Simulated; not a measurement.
# SiO2 (P3_221): Si_i (8-fold void), q = +1, part 2 of 3

How does the lattice of SiO2 (P3_221) respond to Si_i (8-fold void) at charge +1, and which states lie at the filling edge? The model is a cell of 72 host atoms with 1 Si put in.

Plane-wave PAW DFT, PBEsol, HSE06 and PBE0; relaxation and single points of a defect supercell at fixed charge in a uniform background.

So far: The structure; Relaxing the atoms, PBEsol.

## 2. Relaxing the atoms, PBEsol (continued)

Level of this step: plane-wave PAW DFT, PBEsol; relaxation of all atoms of a supercell at fixed charge in a uniform background; PAW set soft_1.

Step by step:

```tsv
step	energy less that of the first step (eV)	largest force component (eV/Å)
1	0.0000	4.5995
2	-2.1890	2.7742
3	-3.9508	0.4903
4	-3.9217	0.9705
5	-4.1214	0.3336
6	-4.1623	0.2807
7	-4.1397	0.4540
8	-4.1812	0.1166
9	-4.1946	0.0710
10	-4.1971	0.1620
11	-4.2004	0.0470
12	-4.2016	0.0262
13	-4.2022	0.0261
14	-4.2022	0.0306
15	-4.2024	0.0037
```

Relaxation steps 4, 7, 14 were tried and not accepted.

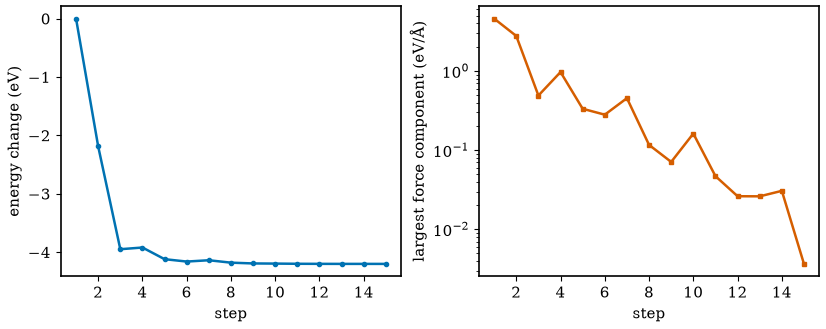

Energy and largest force along the relaxation.

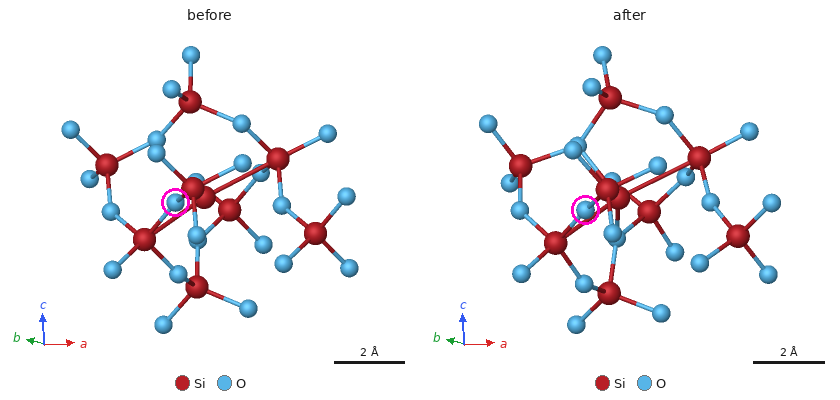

Before and after: the atoms that start within 5 Å of the centre. O59, which moves most, is ringed if it is among them.

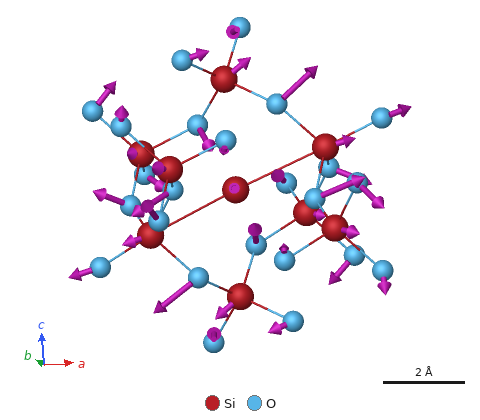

Displacements in the relaxation from the typed sites near the centre, exaggerated, the mean shift taken out; the longest in the cell stands for 0.37 Å.

The atoms that moved most (Å, from the sites as typed, ahead of the random displacement, the mean shift of all atoms taken out):

```tsv
atom	dx	dy	dz	length
O59	-0.158	-0.309	-0.121	0.368
O7	0.346	-0.017	0.120	0.367
O15	0.199	0.210	0.202	0.353
O45	-0.281	-0.067	-0.198	0.350
O4	0.098	-0.243	0.141	0.298
O53	0.163	-0.204	-0.139	0.296
O23	0.213	-0.137	-0.144	0.291
O61	0.016	-0.253	0.143	0.291
```

The largest force component ends at 0.0037 eV/Å, within the tolerance of 0.02 eV/Å. The energy fell by 4.20 eV, counted from the randomly displaced start.

Neighbours of Si73 at the end:

```tsv
atom	distance (Å)
O4	1.945
O53	1.948
Si11	2.633
Si39	2.645
O7	2.664
O59	2.671
O15	2.702
O45	2.706
```

## 3. Relaxation, HSE06

A change of functional changes the forces, most of all where a carrier localises, so the structure is relaxed again under HSE06.

The sampling is now the zone centre alone.

Contents of qp1_M1.hrelax/input.yaml:

```yaml
crystal:
  checkpoint: "../qp1_M1.relax.run"
  host: checkpoint
total_charge: 1
basis:
  ecutwfc: 420
  xc_grid: 2
hamiltonian:
  xc: hse06
  pseudopotentials: { kind: paw, paw: { folder: soft_1 } }
kpoints:
  mp_grid: { grid: [1, 1, 1] }
magnetization:
  spin_polarized: true
  initial_magnetization: 1
  spin_locking: { lock_magnetization: hard }
scf:
  occupations: { method: fixed }
  max_iter: 100
output:
  forces: true
  charged_corrections:
    epsilon: [2.49, 2.49, 2.52]
    static_epsilon: [4.63, 4.63, 4.85]
    defect_position: [1.0, 0.17373, 0.416667]
relax:
  f_tol: 0.03
  max_steps: 40
  escape_saddle: false
checkpoint:
  read: "../qp1_M1.relax.run"
  write: "../qp1_M1.hrelax.run"
  compress: false
  write_wavefunctions: true
  write_every: 100000
```

The run is started by

```bash
dft run input.yaml --threads 8 --pin off --max-ram 18841MiB --backend cpu --events-out ev --progress --plain --runs-dir out
```

Numbers of over 12 decimals in the logs are rounded to 6 here.

The log of the run:

```text
[...]
Warning: checkpoint.read: hamiltonian.xc differs: saved pbesol, current hse06; the SCF iterates under this deck's functional from the saved state
crystal.checkpoint: the structure is that of <dir>, a `relax` run, at its step 15: its result, under pbesol at a charge of 1 e; 73 atoms read, 0 with a starting moment; this deck's functional is hse06; crystal.structure_sha256 for this input is
exact exchange: scf.exx.singularity resolves to wigner_seitz, which cuts the screened interaction at the faces of the exchange supercell's Wigner-Seitz cell, so that each pair interacts once, at the shortest of its separations (the periodic images that this [...]
[...]
davidson cushion auto → on  (no smearing: the cushion is to keep the highest requested band from converging to the state above it; pin scf.eigensolver.cushion to override)
Crystal: 73 atoms, lattice volume = 923.038 Å³
Basis set: ecut = 420 eV, 18049 PW (Γ), exchange–correlation on 144×144×150 points (8 copies of the dense FFT grid, shifted against one another)
Bands: 267, of which v1, the nominal top of the filled ones, is band 194 counted from 1 (193 counted from 0)
Symmetry: 1 space group operations
[...]
k-points: 1
[...]
Starting moments: Σ|m| = 1 μB on 73 of 73 sites; this step starts from the density that it was given
[...]
iter 1 solved again at ethr=2.56e-4 eV; its pass at ethr=1.00e-1 eV (dr2=9.89e-1 eV) is discarded
[...]
SCF iter   2: F=—  HF=-43213.798190 eV  |F-HF|=—  |Δ(HF+E_count)|=   2.76e-1  Δρ=1.02e-3 (↑1.02e-3 ↓1.01e-3)  dr2=3.41e-2  dr2_m=1.32e-4  M=1.000 μB ∫|m|=1.105 μB  β_m=0.33  ethr=1.34e-5  ⟨swp⟩=5.0  Hψ=2846  notcnv=0
eigensolver tolerance schedule: the retry pair's looser diagonalisation over-reported the residual by 0.53 of it (diagonalisation noise at 0.57 of the residual, at the tolerance the schedule requests for it); [...]
SCF iter   3: F=—  HF=-43213.789449 eV  |F-HF|=—  |Δ(HF+E_count)|=   8.74e-3  Δρ=3.18e-4 (↑3.18e-4 ↓3.01e-4)  dr2=1.82e-3  dr2_m=5.98e-5  M=1.000 μB ∫|m|=1.106 μB  β_m=0.50  ethr=8.80e-6  ⟨swp⟩=3.0  Hψ=1183  notcnv=0
[...]
SCF iter   9: F=-43213.789525 eV  HF=-43213.789525 eV  |F-HF|=1.42e-8  |Δ(HF+E_count)|=   2.95e-7  Δρ=1.84e-6 (↑1.53e-6 ↓1.84e-6)  dr2=2.91e-8  dr2_m=1.55e-8  M=1.000 μB ∫|m|=1.111 μB  ethr=5.46e-11  ⟨swp⟩=5.0  Hψ=1626  notcnv=0
SCF 1 converged in 9 iterations: F = -43213.789525 eV  dr2 = 2.91e-8
[...]
Exchange kernel: α = 0.2500, screened, ω = 0.2079 Å⁻¹, Wigner–Seitz truncation, v(0) = 894.8054 eV·Å³, q-mesh 1×1×1, nearest image of the exchange supercell L = 9.90 Å, pair-density grid 45×45×54, without the augmentation charges, whose exchange is taken in [...]
Frozen-core exchange: fock
[...]
SCF iter   6: F=-43221.938956 eV  HF=-43221.938963 eV  |F-HF|=6.12e-6  |Δ(HF+E_count)|=   2.51e-4  Δρ=3.39e-5 (↑3.39e-5 ↓3.31e-5)  dr2=1.67e-5  dr2_m=2.29e-6  M=1.000 μB ∫|m|=1.171 μB  ethr=2.07e-7  ⟨swp⟩=4.0  Hψ=1507  notcnv=0
SCF 2 stopped early in 6 iterations: F = -43221.938956 eV  dr2 = 1.67e-5
  Residual-converged pass: ⟨swp⟩=4.0  Hψ=1668  notcnv=0  max |occ|·‖R‖ = 5.8e-6 eV (tolerance 6.7e-6 eV)  dr2=1.64e-5  dr2_m=2.31e-6  dr2_onsite=1.46e-6  max |Δocc| = 0.0e0
hybrid outer 1: dexx = +1.439e-1 eV, tail = 1.79e-4 eV
SCF iter   1: F=—  HF=-43221.937817 eV  |F-HF|=—  |Δ(HF+E_count)|=         —  Δρ=1.65e-5 (↑1.60e-5 ↓1.65e-5)  dr2=2.01e-6  dr2_m=7.18e-7  M=1.000 μB ∫|m|=1.172 μB  β_m=0.30  ethr=2.31e-7  ⟨swp⟩=7.0  Hψ=1363  notcnv=0
[...]
SCF iter   5: F=-43221.937823 eV  HF=-43221.937823 eV  |F-HF|=2.59e-8  |Δ(HF+E_count)|=   1.24e-7  Δρ=1.17e-6 (↑1.17e-6 ↓1.16e-6)  dr2=3.62e-8  dr2_m=2.24e-9  M=1.000 μB ∫|m|=1.172 μB  ethr=3.16e-11  ⟨swp⟩=7.5  Hψ=1886  notcnv=0  defer=6
SCF 3 converged in 5 iterations: F = -43221.937823 eV  dr2 = 3.62e-8
[...]
hybrid outer 2: dexx = +3.685e-6 eV, tail = 1.05e-7 eV, Δε = 2.06e-3 eV (about 5.48e-5 eV left of the loop's levels), ΔF = 5.66e-3 eV/Å (tail 4.32e-4)
this state was not tested for a lower state beside it, because the functional holds exact exchange (a hybrid, or Hartree-Fock), whose exchange loop this test does not read (fock_operator); [...]
relax step   1: F+E_penalty+E_count = -43221.93782342 eV  Δ(F+E_penalty+E_count) = +0.000e0 eV  max|allowed force component| = 2.959e-1 eV/Å  Δτ_max = 0.0000 Å  (20 SCF iters, accepted)
[...]
relax step   2: F+E_penalty+E_count = -43222.00937187 eV  Δ(F+E_penalty+E_count) = -7.155e-2 eV  max|allowed force component| = 2.154e-1 eV/Å  Δτ_max = 0.0210 Å  (7 SCF iters, dr2 threshold 5.47e-6 eV, accepted)
relax step   3: F+E_penalty+E_count = -43221.88894228 eV  Δ(F+E_penalty+E_count) = +1.204e-1 eV  max|allowed force component| = 9.852e-1 eV/Å  Δτ_max = 0.2000 Å  (12 SCF iters, dr2 threshold 2.90e-6 eV, rejected (line search))
relax step   4: F+E_penalty+E_count = -43222.14235879 eV  Δ(F+E_penalty+E_count) = -1.330e-1 eV  max|allowed force component| = 2.489e-1 eV/Å  Δτ_max = 0.1000 Å  (12 SCF iters, accepted)
relax step   5: F+E_penalty+E_count = -43222.15652691 eV  Δ(F+E_penalty+E_count) = -1.417e-2 eV  max|allowed force component| = 1.528e-1 eV/Å  Δτ_max = 0.1000 Å  (10 SCF iters, dr2 threshold 3.28e-5 eV, accepted)
relax step   6: F+E_penalty+E_count = -43222.15990241 eV  Δ(F+E_penalty+E_count) = -3.375e-3 eV  max|allowed force component| = 1.018e-1 eV/Å  Δτ_max = 0.0533 Å  (9 SCF iters, dr2 threshold 8.80e-6 eV, accepted)
relax step   7: F+E_penalty+E_count = -43222.16761911 eV  Δ(F+E_penalty+E_count) = -7.717e-3 eV  max|allowed force component| = 2.386e-2 eV/Å  Δτ_max = 0.0660 Å  (10 SCF iters, dr2 threshold 3.90e-6 eV, accepted)
relax step   8: F+E_penalty+E_count = -43222.16761948 eV  Δ(F+E_penalty+E_count) = -3.754e-7 eV  max|allowed force component| = 2.378e-2 eV/Å  Δτ_max = 0.0000 Å  (4 SCF iters, accepted)
relax step   9: F+E_penalty+E_count = -43222.16731923 eV  Δ(F+E_penalty+E_count) = +3.003e-4 eV  max|allowed force component| = 1.690e-1 eV/Å  Δτ_max = 0.1113 Å  (14 SCF iters, rejected (line search))
relax step  10: F+E_penalty+E_count = -43222.17063916 eV  Δ(F+E_penalty+E_count) = -3.020e-3 eV  max|allowed force component| = 3.962e-2 eV/Å  Δτ_max = 0.0545 Å  (13 SCF iters, accepted)
relax step  11: F+E_penalty+E_count = -43222.16946142 eV  Δ(F+E_penalty+E_count) = +1.178e-3 eV  max|allowed force component| = 1.431e-1 eV/Å  Δτ_max = 0.0976 Å  (13 SCF iters, dr2 threshold 1.56e-6 eV, rejected (line search))
relax step  12: F+E_penalty+E_count = -43222.15845069 eV  Δ(F+E_penalty+E_count) = +1.219e-2 eV  max|allowed force component| = 2.528e-1 eV/Å  Δτ_max = 0.0488 Å  (13 SCF iters, rejected (line search))
relax step  13: F+E_penalty+E_count = -43222.17258452 eV  Δ(F+E_penalty+E_count) = -1.945e-3 eV  max|allowed force component| = 1.421e-2 eV/Å  Δτ_max = 0.0244 Å  (10 SCF iters, accepted)
relax step  14: F+E_penalty+E_count = -43222.17434210 eV  Δ(F+E_penalty+E_count) = -1.758e-3 eV  max|allowed force component| = 1.870e-2 eV/Å  Δτ_max = 0.0354 Å  (13 SCF iters, accepted)
[...]
relax step  15: F+E_penalty+E_count = -43222.17570625 eV  Δ(F+E_penalty+E_count) = -1.364e-3 eV  max|allowed force component| = 2.341e-2 eV/Å  Δτ_max = 0.0314 Å  (11 SCF iters, accepted)
hybrid SCF converged: 2 outer / 11 inner (+0 warm-up), last move |dexx| = 1.88e-5 eV, tail = 1.29e-7 eV
Magnetization: 1.0000 μB (194.0000 up, 193.0000 down)
Absolute magnetization: 1.1702 μB (∫|ρ↑−ρ↓|, with the PAW one-centre terms)
[...]
Per-site moments (μB) at R_I (Å): [(0.000492322, 0.655792), (1.5493693909518824e-6, 0.662814), (0.000474564, 0.659088), [... 70 left out ...]
Free energy (F): -43222.175706 eV
[...]
Internal energy: -43222.175706 eV  (E = F + TS)
E sigma→0 (E₀):  -43222.175706 eV
Fermi energy:    5.233921 (↑ 5.233921, ↓ 2.845551) eV
[...]
--- Forces (eV/Å), atoms counted from 1 ---
  atom   1  Si     0.00086504     0.00178958     0.00407689
  atom   2  Si    -0.00054031    -0.00258436     0.00008712
  [... 1 atom left out ...]
  atom   4  O      0.00093958    -0.00368898     0.00472721
  [... 2 atoms left out ...]
  atom   7  O      0.00876142    -0.00552497    -0.00604825
  [... 3 atoms left out ...]
  atom  11  Si     0.00069282    -0.00821879    -0.00786381
  [... 3 atoms left out ...]
  atom  15  O      0.00220244     0.00084079     0.00386468
  [... 23 atoms left out ...]
  atom  39  Si     0.00152440    -0.00198278     0.00438208
  [... 5 atoms left out ...]
  atom  45  O     -0.00193752    -0.00207838    -0.00007762
  [... 7 atoms left out ...]
  atom  53  O      0.00356786    -0.00152444    -0.00335919
  [... 5 atoms left out ...]
  atom  59  O      0.00499204    -0.01079165     0.00798829
  [... 13 atoms left out ...]
  atom  73  Si     0.00418156    -0.00184160    -0.00603508
  max |Σ_I F_I| component: 9.73e-5 eV/Å
[...]
--- Band table (eV) ---
[...]
guard bands above this table: 25 of the run's 267 bands. The solve was not asked for them (output.publish_guard_bands: true or output.eigenvalues: true publishes all)
--- Relaxed structure (15 steps of the walk, 11 accepted, 0 SCFs on fresh bases) ---
  F+E_penalty+E_count = -43222.17570625 eV   max|allowed force component| = 2.341e-2 eV/Å
  atoms:
    - { symbol: Si, position: [-0.024035, 0.219334, 0.160015] }
    - { symbol: Si, position: [0.250213, 0.267600, -0.000568] }
    [... 1 atom left out ...]
    - { symbol: O, position: [0.066441, 0.323143, 0.290701] }
    [... 2 atoms left out ...]
    - { symbol: O, position: [0.251491, 0.112699, 0.426885] }
    [... 3 atoms left out ...]
    - { symbol: Si, position: [0.291464, 0.264783, 0.507287] }
    [... 3 atoms left out ...]
    - { symbol: O, position: [0.173025, 0.234739, 0.624486] }
    [... 23 atoms left out ...]
    - { symbol: Si, position: [0.708863, -0.026363, 0.326941] }
    [... 5 atoms left out ...]
    - { symbol: O, position: [0.827217, 0.061713, 0.209611] }
    [... 7 atoms left out ...]
    - { symbol: O, position: [0.933735, 0.256808, 0.543453] }
    [... 5 atoms left out ...]
    - { symbol: O, position: [0.748620, 0.861599, 0.407647] }
    [... 13 atoms left out ...]
    - { symbol: Si, position: [-7.549763236122664e-6, 0.165684, 0.417118] }
```

Wall time 19 min (8 threads of Arm Neoverse V2, shared host); peak memory 2.7 GiB; 2.3 h of CPU time.

The steps of the relaxation:

```tsv
step	energy less that of the first step (eV)	largest force component (eV/Å)
1	0.0000	0.2959
2	-0.0715	0.2154
3	0.0489	0.9852
4	-0.2045	0.2489
5	-0.2187	0.1528
6	-0.2221	0.1018
7	-0.2298	0.0239
8	-0.2298	0.0238
9	-0.2295	0.1690
10	-0.2328	0.0396
11	-0.2316	0.1431
12	-0.2206	0.2528
13	-0.2348	0.0142
14	-0.2365	0.0187
15	-0.2379	0.0234
```

Relaxation steps 3, 9, 11, 12 were tried and not accepted.

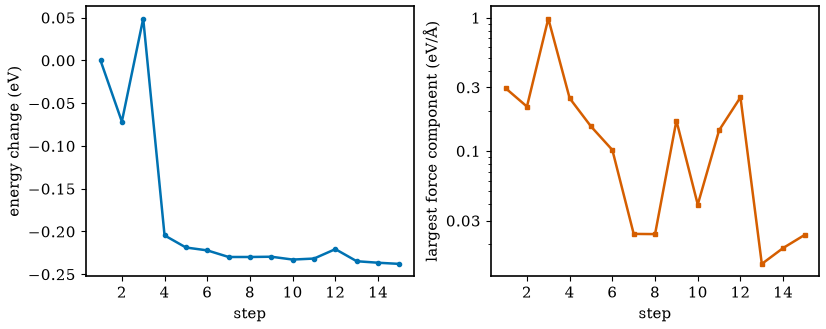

Energy and largest force along the relaxation.

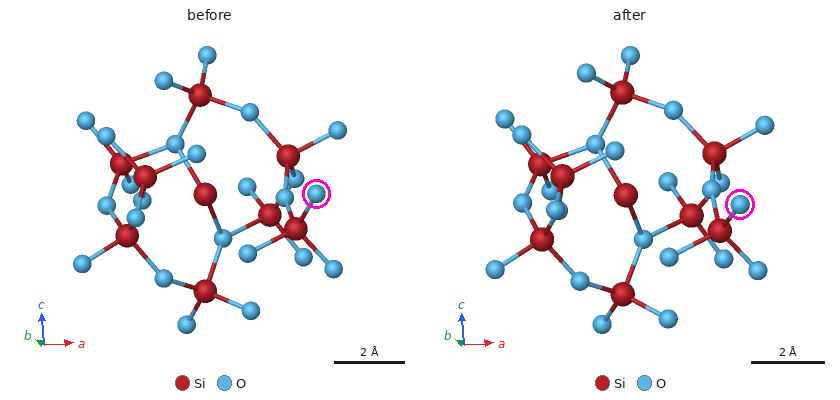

Before and after: the atoms that start within 5 Å of the centre. O23, which moves most, is ringed if it is among them.

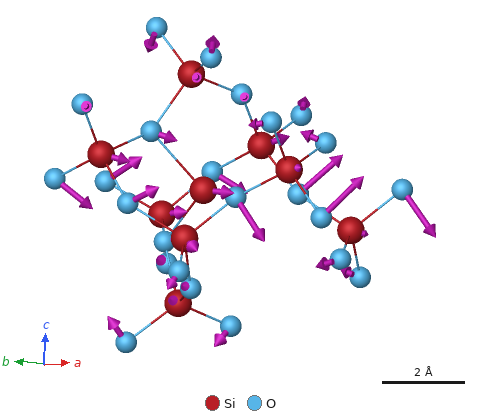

Displacements in the relaxation near the centre, exaggerated; the longest in the cell stands for 0.37 Å.

The atoms that moved most (Å):

```tsv
atom	dx	dy	dz	length
O23	0.080	-0.243	-0.267	0.370
O61	0.164	-0.189	0.265	0.365
O7	0.203	-0.160	0.247	0.357
O59	0.034	-0.252	-0.243	0.351
O25	0.089	-0.222	0.164	0.290
O41	0.142	-0.186	-0.162	0.285
O5	0.129	-0.163	-0.111	0.235
O43	0.066	-0.193	0.109	0.231
```

The largest force component ends at 0.0234 eV/Å, within the tolerance of 0.03 eV/Å. The energy fell by 0.24 eV.

Neighbours of Si73 at the end:

```tsv
atom	distance (Å)
O53	1.930
O4	1.931
O15	2.706
O45	2.706
Si39	2.720
Si11	2.723
O59	2.787
O7	2.790
```

(Continued in part 3 of 3.)

[Logs are printed without paths, hosts, clocks, repeated set-up lines and the standing remarks that a program may print on its own settings, such as how far it seeks lower states.]

[Hosts, paths, dates, database ids (printed as entryN), source tags and the programs' standing remarks are cut or masked in the printed files.]

[A defect's name tells the site on which it was built; relaxed atoms can leave that site.]

[For some hosts the program warned that the k-mesh of the response run may be too coarse for force constants and the static dielectric constant; such warnings are not shown here.]
